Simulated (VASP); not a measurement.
# HfV2: accuracy against cost in the SCF solver and number of MPI ranks

A convergence test on HfV2: the SCF solver and number of MPI ranks. The series runs use LDA. The SCF solver tried: ALGO = Normal; ALGO = Fast; ALGO = VeryFast; ALGO = All; ALGO = Damped; AMIX = 0.1, BMIX = 0.01; AMIX = 0.8; IMIX = 1, AMIX = 0.2. The number of MPI ranks tried: 1 ranks; 2 ranks; 4 ranks; 8 ranks. The start is a cell from a database of measured crystal structures.

Calculated with VASP 6.6.1; LDA, spin-polarised from a ferromagnetic start; plane waves and PAW (Hf_pv, V_sv).

## 1. The starting structure

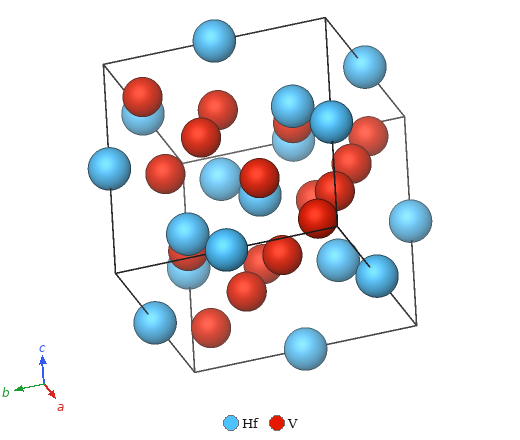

The starting structure, seen from a free direction (hafnium blue, vanadium red). This picture shows the conventional cell, with its axes. Some periodic images of atoms are drawn too.

## 2. SCF solver: ALGO = Normal

All solvers should reach one answer; they differ in cycles and robustness. LDA, the lowest rung, knows the local density alone.

Input file INCAR:

```
SYSTEM = HfV2
PREC = Accurate
ENCUT = 400
EDIFF = 1E-06
NELM = 100
ISMEAR = -1
SIGMA = 0.05
LREAL = .FALSE.
ALGO = Normal
GGA = CA
NBANDS = 52
ISPIN = 2
MAGMOM = 0 0 2 2 2 2
LASPH = .TRUE.
LMAXMIX = 4
LORBIT = 11
LWAVE = .FALSE.
LCHARG = .FALSE.
KPAR = 8
ISIF = 2
```

Input file POSCAR:

```
HfV2
1.0
    0.0000000000      3.7060000000      3.7060000000
    3.7060000000      0.0000000000      3.7060000000
    3.7060000000      3.7060000000      0.0000000000
Hf V
2 4
Direct
    0.0000000000      0.0000000000      0.0000000000
    0.2500000000      0.2500000000      0.2500000000
    0.6250000000      0.6250000000      0.6250000000
    0.1250000000      0.6250000000      0.6250000000
    0.6250000000      0.6250000000      0.1250000000
    0.6250000000      0.1250000000      0.6250000000
```

Input file KPOINTS:

```
Automatic mesh
0
Gamma
5 5 5
0 0 0
```

Potentials, in the order of the species: Hf_pv and V_sv (PBE family, release 64).

On the command line:

```sh
> mpirun -np 8 vasp_std
```

Output:

```text
[banner, memory and clock lines left out]
running    8 mpi-ranks, on    1 nodes
 distrk:  each k-point on    1 cores,    8 groups
 distr:  one band on    1 cores,    1 groups

 POSCAR found type information on POSCAR HfV
 POSCAR found :  2 types and       6 ions
|                                                                             |
|           W    W    AA    RRRRR   N    N  II  N    N   GGGG   !!!           |
|           W    W   A  A   R    R  NN   N  II  NN   N  G    G  !!!           |
|           W    W  A    A  R    R  N N  N  II  N N  N  G       !!!           |
|           W WW W  AAAAAA  RRRRR   N  N N  II  N  N N  G  GGG   !            |
|           WW  WW  A    A  R   R   N   NN  II  N   NN  G    G                |
|           W    W  A    A  R    R  N    N  II  N    N   GGGG   !!!           |
|                                                                             |
|     For optimal performance we recommend to set                             |
|       NCORE = 2 up to number-of-cores-per-socket                            |
|     NCORE specifies how many cores store one orbital (NPAR=cpu/NCORE).      |
|     This setting can greatly improve the performance of VASP for DFT.       |
|     The default, NCORE=1 might be grossly inefficient on modern             |
|     multi-core architectures or massively parallel machines. Do your        |
|     Unfortunately you need to use the default for GW and RPA                |
|     calculations (for HF NCORE is supported but not extensively tested      |
|     yet).                                                                   |
|                                                                             |

|                                                                             |
|               ----> ADVICE to this user running VASP <----                  |
|                                                                             |
|     You enforced a specific xc type in the INCAR file but a different       |
|     [... a line on the potential file left out ...]
|     I HOPE YOU KNOW WHAT YOU ARE DOING!                                     |
|                                                                             |

 LDA part: xc-table for (Slater(with rela. corr.)+CA(PZ))
 , standard interpolation
 POSCAR, INCAR and KPOINTS ok, starting setup
 FFT: planning ... GRIDC
 FFT: planning ... GRID_SOFT
 FFT: planning ... GRID
 WAVECAR not read
 entering main loop
       N       E                     dE             d eps       ncg     rms          rms(c)
DAV:   1     0.788976386852E+03    0.78898E+03   -0.35740E+04  2184   0.123E+03
DAV:   2    -0.253011654758E+02   -0.81428E+03   -0.78785E+03  2104   0.450E+02
DAV:   3    -0.652060535077E+02   -0.39905E+02   -0.37304E+02  2624   0.102E+02
DAV:   4    -0.665488493069E+02   -0.13428E+01   -0.13173E+01  2464   0.154E+01
DAV:   5    -0.665774221016E+02   -0.28573E-01   -0.28532E-01  2508   0.229E+00    0.939E+01
DAV:   6    -0.667781476923E+02   -0.20073E+00   -0.79497E+01  2516   0.416E+01    0.190E+01
DAV:   7    -0.652948704250E+02    0.14833E+01   -0.48330E+01  2704   0.337E+01    0.506E+01
DAV:   8    -0.607211012611E+02    0.45738E+01   -0.19300E+01  2536   0.174E+01    0.103E+01
DAV:   9    -0.607783151053E+02   -0.57214E-01   -0.64072E-01  2424   0.347E+00    0.442E+00
DAV:  10    -0.607816318204E+02   -0.33167E-02   -0.39493E-02  2608   0.674E-01    0.195E+00
DAV:  11    -0.607792036717E+02    0.24281E-02   -0.60846E-03  2500   0.298E-01    0.122E+00
DAV:  12    -0.607789540195E+02    0.24965E-03   -0.60337E-03  2436   0.231E-01    0.438E-01
DAV:  13    -0.607789656349E+02   -0.11615E-04   -0.19334E-04  2392   0.644E-02    0.152E-01
DAV:  14    -0.607788597612E+02    0.10587E-03   -0.45998E-04  2528   0.687E-02    0.480E-02
DAV:  15    -0.607788586721E+02    0.10891E-05   -0.28266E-05  2216   0.223E-02    0.195E-02
DAV:  16    -0.607788589771E+02   -0.30502E-06   -0.11892E-06  1452   0.479E-03
   1 F= -.60778859E+02 E0= -.60726961E+02  d E =-.103796E+00  mag=    -0.0006
```

Wall time 25 s (8 MPI ranks of AMD EPYC 7R43, shared host); peak memory 1.8 GiB.

Lines that name or quote the potential files are left out of all logs, and their timing lines are given in words.

From OUTCAR (step 2):

```text
ion  position               nearest neighbor table
   1  0.000  0.000  0.000-   3 3.07   5 3.07   6 3.07   3 3.07   4 3.07   5 3.07   3 3.07   4 3.07
                             6 3.07   4 3.07   5 3.07   6 3.07   2 3.21   2 3.21   2 3.21   2 3.21
   2  0.250  0.250  0.250-   4 3.07   5 3.07   6 3.07   3 3.07   4 3.07   6 3.07   3 3.07   4 3.07
                             5 3.07   3 3.07   5 3.07   6 3.07   1 3.21   1 3.21   1 3.21   1 3.21
   3  0.625  0.625  0.625-   4 2.62   5 2.62   6 2.62   5 2.62   6 2.62   4 2.62   1 3.07   2 3.07
                             1 3.07   2 3.07   1 3.07   2 3.07
   4  0.125  0.625  0.625-   3 2.62   5 2.62   6 2.62   3 2.62   5 2.62   6 2.62   2 3.07   1 3.07
                             1 3.07   2 3.07   2 3.07   1 3.07
   5  0.625  0.625  0.125-   3 2.62   3 2.62   4 2.62   6 2.62   6 2.62   4 2.62   1 3.07   2 3.07
                             1 3.07   2 3.07   1 3.07   2 3.07
   6  0.625  0.125  0.625-   3 2.62   5 2.62   3 2.62   4 2.62   5 2.62   4 2.62   2 3.07   1 3.07
                             2 3.07   2 3.07   1 3.07   1 3.07

  LATTYP: Found a face centered cubic cell.
 ALAT       =     7.4120000000

 Subroutine GETGRP returns: Found 48 space group operations
 (whereof 24 operations were pure point group operations)

The static configuration has the point symmetry T_d .
 The point group associated with its full space group is O_h .

 Found     10 irreducible k-points:

   k-points           NKPTS =     10   k-points in BZ     NKDIM =     10   number of bands    NBANDS=     52

   dimension x,y,z NGX =    36 NGY =   36 NGZ =   36
   dimension x,y,z NGXF=    72 NGYF=   72 NGZF=   72

   ENCUT  =  400.0 eV  29.40 Ry    5.42 a.u.   8.55  8.55  8.55*2*pi/ulx,y,z

   NELECT =      72.0000    total number of electrons

 k-points in reciprocal lattice and weights: Automatic mesh
   0.00000000  0.00000000  0.00000000       0.008
   0.20000000  0.00000000  0.00000000       0.064
   0.40000000  0.00000000  0.00000000       0.064
   0.20000000  0.20000000  0.00000000       0.048
   0.40000000  0.20000000  0.00000000       0.192
  -0.40000000  0.20000000  0.00000000       0.192
  -0.20000000  0.20000000  0.00000000       0.096
   0.40000000  0.40000000  0.00000000       0.048
  -0.40000000  0.40000000  0.00000000       0.096
  -0.40000000  0.40000000  0.20000000       0.192

 average (electrostatic) potential at core
       1 -34.5038       2 -34.5038       3 -72.5378       4 -72.5378       5 -72.5378
       6 -72.5378

 E-fermi :   6.5290

 spin component 1
 k-point     1 :       0.0000    0.0000    0.0000
  band No.  band energies     occupation
    ...
     30       5.2698      1.00000
     31       5.9461      0.99999
     32       5.9461      0.99999
     33       6.2481      0.99639
     34       6.2481      0.99639
     35       6.9753      0.00013
     36       6.9753      0.00013
     37       6.9753      0.00013
     38       8.0986      0.00000
     39       8.0986      0.00000
    ...

 k-point     2 :       0.2000    0.0000    0.0000
  band No.  band energies     occupation
    ...
     30       5.3845      1.00000
     31       6.0330      0.99995
     32       6.0330      0.99995
     33       6.3702      0.95998
     34       6.3702      0.95998
     35       6.5408      0.44131
     36       6.7884      0.00556
     37       6.7884      0.00556
     38       7.9647      0.00000
     39       8.1431      0.00000
    ...

 k-point     3 :       0.4000    0.0000    0.0000
  band No.  band energies     occupation
    ...
     31       6.1342      0.99963
     32       6.1342      0.99963
     33       6.2031      0.99853
     34       6.2784      0.99339
     35       6.2784      0.99339
     36       6.6271      0.12333
     37       6.6271      0.12333
     38       6.8489      0.00166
     39       8.3299      0.00000
     40       8.3299      0.00000
    ...

 k-point     4 :       0.2000    0.2000    0.0000
  band No.  band energies     occupation
    ...
     31       5.9640      0.99999
     32       6.0607      0.99991
     33       6.2030      0.99853
     34       6.2927      0.99122
     35       6.4302      0.87832
     36       6.7640      0.00902
     37       6.7640      0.00902
     38       7.9435      0.00000
     39       7.9541      0.00000
     40       7.9541      0.00000
    ...

 k-point     5 :       0.4000    0.2000    0.0000
  band No.  band energies     occupation
    ...
     32       6.0888      0.99985
     33       6.2537      0.99596
     34       6.2876      0.99207
     35       6.3131      0.98686
     36       6.3957      0.93500
     37       6.6166      0.14787
     38       6.9807      0.00012
     39       7.7327      0.00000
     40       7.8080      0.00000
     41       8.1757      0.00000
    ...

 k-point     6 :      -0.4000    0.2000    0.0000
  band No.  band energies     occupation
    ...
     33       6.1921      0.99882
     34       6.2462      0.99652
     35       6.3206      0.98476
     36       6.3474      0.97425
     37       6.5137      0.57627
     38       6.5588      0.35551
     39       7.6427      0.00000
     40       7.9563      0.00000
     41       8.0304      0.00000
     42       8.2206      0.00000
    ...

  Total      -10.1745719    -10.1745719    -10.1745719      0.0000000     -0.0000000      0.0000000
  in kB     -160.1328691   -160.1328691   -160.1328691      0.0000000     -0.0000000      0.0000000
  external PRESSURE =    -160.1328691 kB  Pullay stress =       0.0000000 kB

  energy-cutoff  :      400.00
  volume of cell :      101.80
      direct lattice vectors                 reciprocal lattice vectors
     0.000000000  3.706000000  3.706000000    -0.134916352  0.134916352  0.134916352
     3.706000000  0.000000000  3.706000000     0.134916352 -0.134916352  0.134916352
     3.706000000  3.706000000  0.000000000     0.134916352  0.134916352 -0.134916352

 POSITION                                       TOTAL-FORCE (eV/Angst)
 -----------------------------------------------------------------------------------
      0.00000      0.00000      0.00000        -0.000000     -0.000000      0.000000
      1.85300      1.85300      1.85300         0.000000      0.000000     -0.000000
      4.63250      4.63250      4.63250        -0.000000      0.000000      0.000000
      4.63250      2.77950      2.77950        -0.000000      0.000000      0.000000
      2.77950      2.77950      4.63250        -0.000000      0.000000      0.000000
      2.77950      4.63250      2.77950        -0.000000      0.000000      0.000000
 -----------------------------------------------------------------------------------
    total drift:                                0.000000      0.000000      0.000000

  FREE ENERGIE OF THE ION-ELECTRON SYSTEM (eV)
  ---------------------------------------------------
  free  energy   TOTEN  =       -60.7788589771 eV

  energy  without entropy=      -60.6750631218  energy(sigma->0) =      -60.72696105

 total charge
# of ion       s       p       d       tot
------------------------------------------
    1        0.365   6.414   1.558   8.336
    2        0.365   6.414   1.558   8.336
    3        2.343   6.178   3.102  11.623
    4        2.343   6.178   3.102  11.623
    5        2.343   6.178   3.102  11.623
    6        2.343   6.178   3.102  11.623
--------------------------------------------------
tot         10.103  37.538  15.523  63.164

 magnetization (x)
# of ion       s       p       d       tot
------------------------------------------
    1       -0.000  -0.000  -0.000  -0.000
    2       -0.000  -0.000  -0.000  -0.000
    3       -0.000  -0.000  -0.000  -0.000
    4       -0.000  -0.000  -0.000  -0.000
    5       -0.000  -0.000  -0.000  -0.000
    6       -0.000  -0.000  -0.000  -0.000
--------------------------------------------------
tot         -0.000  -0.000  -0.000  -0.001

[... 6 further parts left out ...]
```

The moments of the start collapse, so the state is non-magnetic; other starts or orders were not tried. The k-mesh is coarse for a metal. Harder data sets than Hf_pv exist (the GW ones), and pressures, volumes and forces can shift noticeably with them. The PAW data sets were made with PBE, though LDA sets exist; this is a small mismatch.

Numbers from this step:

```yaml
scf_cycles: 16
electrons: 72
bands: 52
irreducible_k_points: 10
symmetry_operations: 48
free_energy_toten: -60.7789 eV
energy_at_zero_smearing: -60.7270 eV
fermi_energy: 6.529 eV
pressure: -16.01 GPa
moment_of_the_cell_from_the_last_line_of_the_log: 0 μB
metallic: yes
```

The spin moment in the PAW sphere vanishes on all atoms.

The series starts at -10.1212 eV an atom and -16.01 GPa, after 16 cycles in 25 s.

## 3. SCF solver: ALGO = Fast

Changes to INCAR since step 2:

```diff
@@ -8,3 +8,3 @@
 LREAL = .FALSE.
-ALGO = Normal
+ALGO = Fast
 GGA = CA
```

POSCAR is that of step 2.

KPOINTS is that of step 2.

On the command line:

```sh
> mpirun -np 8 vasp_std
```

Output:

```text
[banner, memory and clock lines left out]
running    8 mpi-ranks, on    1 nodes
[...]
[... a notice as in an earlier step ...]

 [... a notice as in an earlier step ...]

 LDA part: xc-table for (Slater(with rela. corr.)+CA(PZ))
 , standard interpolation
 POSCAR, INCAR and KPOINTS ok, starting setup
[...]
entering main loop
       N       E                     dE             d eps       ncg     rms          rms(c)
[... 5 cycles as in an earlier step ...]
RMM:   6    -0.659098468586E+02    0.66758E+00   -0.51788E+01  2264   0.348E+01    0.237E+01
RMM:   7    -0.638931179225E+02    0.20167E+01   -0.19831E+01  2133   0.215E+01    0.515E+01
RMM:   8    -0.605837224214E+02    0.33094E+01   -0.68597E+00  2099   0.136E+01    0.651E+00
RMM:   9    -0.607731145014E+02   -0.18939E+00   -0.10373E+00  2590   0.364E+00    0.296E+00
[...]
RMM:  15    -0.607788587046E+02   -0.82273E-05   -0.69105E-05  2807   0.309E-02    0.373E-02
RMM:  16    -0.607788581029E+02    0.60162E-06   -0.19670E-05  2587   0.158E-02    0.142E-02
RMM:  17    -0.607788587623E+02   -0.65941E-06   -0.40544E-06  2151   0.703E-03
   1 F= -.60778859E+02 E0= -.60726962E+02  d E =-.103793E+00  mag=     0.0005
```

Run time: 28 s. Hardware: 8 MPI ranks; peak memory 1.8 GiB; 3.6 min of CPU time.

From OUTCAR (step 3):

```text
  Total      -10.1756418    -10.1756418    -10.1756418      0.0000000     -0.0000000     -0.0000000
  in kB     -160.1497091   -160.1497091   -160.1497091      0.0000000     -0.0000000     -0.0000000
  external PRESSURE =    -160.1497091 kB  Pullay stress =       0.0000000 kB

 POSITION                                       TOTAL-FORCE (eV/Angst)
 -----------------------------------------------------------------------------------
      0.00000      0.00000      0.00000         0.000000     -0.000000     -0.000000
      1.85300      1.85300      1.85300        -0.000000     -0.000000      0.000000
      4.63250      4.63250      4.63250        -0.000000      0.000000     -0.000000
      4.63250      2.77950      2.77950        -0.000000      0.000000     -0.000000
      2.77950      2.77950      4.63250        -0.000000     -0.000000     -0.000000
      2.77950      4.63250      2.77950        -0.000000     -0.000000     -0.000000
 -----------------------------------------------------------------------------------
    total drift:                                0.000000      0.000000      0.000000

  FREE ENERGIE OF THE ION-ELECTRON SYSTEM (eV)
  ---------------------------------------------------
  free  energy   TOTEN  =       -60.7788587623 eV

  energy  without entropy=      -60.6750654369  energy(sigma->0) =      -60.72696210

 magnetization (x)
# of ion       s       p       d       tot
------------------------------------------
    1       -0.000   0.000  -0.000   0.000
    2       -0.000   0.000  -0.000   0.000
    3        0.000   0.000   0.000   0.000
    4        0.000   0.000   0.000   0.000
    5        0.000   0.000   0.000   0.000
    6        0.000   0.000   0.000   0.000
--------------------------------------------------
tot          0.000   0.000   0.001   0.001

[... 2 parts as in an earlier step ...]

[... 1 further part left out ...]
[key lines of the parts left out:]
E-fermi :   6.5290
```

Against the first of the series the energy stays within 0.01 meV an atom and the pressure within 0.01 GPa, after 17 cycles in 28 s.

## 4. SCF solver: ALGO = VeryFast

Changes to INCAR since step 3:

```diff
@@ -8,3 +8,3 @@
 LREAL = .FALSE.
-ALGO = Fast
+ALGO = VeryFast
 GGA = CA
```

POSCAR is that of step 3.

KPOINTS is that of step 3.

On the command line:

```sh
> mpirun -np 8 vasp_std
```

Output:

```text
[... set-up lines as in an earlier step ...]
 entering main loop
       N       E                     dE             d eps       ncg     rms          rms(c)
RMM:   1     0.650730963322E+03    0.65073E+03   -0.32735E+04  1040   0.111E+03
RMM:   2    -0.170466594971E+03   -0.82120E+03   -0.10565E+04  1040   0.400E+02
RMM:   3    -0.360261992801E+02    0.13444E+03   -0.87716E+02  1040   0.166E+02
RMM:   4    -0.562817941878E+02   -0.20256E+02   -0.14292E+02  1040   0.639E+01
[...]
RMM:  21    -0.607788561245E+02   -0.14176E-04   -0.74688E-05  3026   0.333E-02    0.375E-02
RMM:  22    -0.607788584669E+02   -0.23424E-05   -0.14342E-05  2660   0.152E-02    0.128E-02
RMM:  23    -0.607788587701E+02   -0.30319E-06   -0.21960E-06  1980   0.575E-03
   1 F= -.60778859E+02 E0= -.60726963E+02  d E =-.103793E+00  mag=     0.0011
```

Elapsed: 35 s, on 8 MPI ranks; peak memory 1.8 GiB.

OUTCAR, selected parts (step 4):

```text
  Total      -10.1696025    -10.1696025    -10.1696025      0.0000000      0.0000000      0.0000000
  in kB     -160.0546590   -160.0546590   -160.0546590      0.0000000      0.0000000      0.0000000
  external PRESSURE =    -160.0546590 kB  Pullay stress =       0.0000000 kB

 POSITION                                       TOTAL-FORCE (eV/Angst)
 -----------------------------------------------------------------------------------
      0.00000      0.00000      0.00000        -0.000000      0.000000     -0.000000
      1.85300      1.85300      1.85300         0.000000     -0.000000      0.000000
      4.63250      4.63250      4.63250         0.000000      0.000000     -0.000000
      4.63250      2.77950      2.77950         0.000000      0.000000     -0.000000
      2.77950      2.77950      4.63250         0.000000      0.000000     -0.000000
      2.77950      4.63250      2.77950         0.000000      0.000000     -0.000000
 -----------------------------------------------------------------------------------
    total drift:                                0.000000      0.000000      0.000000

  FREE ENERGIE OF THE ION-ELECTRON SYSTEM (eV)
  ---------------------------------------------------
  free  energy   TOTEN  =       -60.7788587701 eV

  energy  without entropy=      -60.6750662400  energy(sigma->0) =      -60.72696251

[... 3 parts as in an earlier step ...]

[... 1 further part left out ...]
[key lines of the parts left out:]
E-fermi :   6.5290
```

Against the first of the series the energy stays within 0.01 meV an atom; the pressure moves by +0.01 GPa, after 23 cycles in 35 s.

(Continued in part 2 of 3.)

[Lines on the potential files, build, host, timing and source positions are cut from VASP's logs without a mark.]

[Logs are printed without paths, hosts, clocks, repeated set-up lines and the standing remarks that a program may print on its own settings, such as how far it seeks lower states.]

[Hosts, paths, dates, database ids (printed as entryN), source tags and the programs' standing remarks are cut or masked in the printed files.]

[A measured line is paired with the nearest computed mode of its activity, which favours agreement.]

[In band tables of VASP the shares of atoms and orbitals are scaled to a sum of 1 inside the atoms' spheres.]
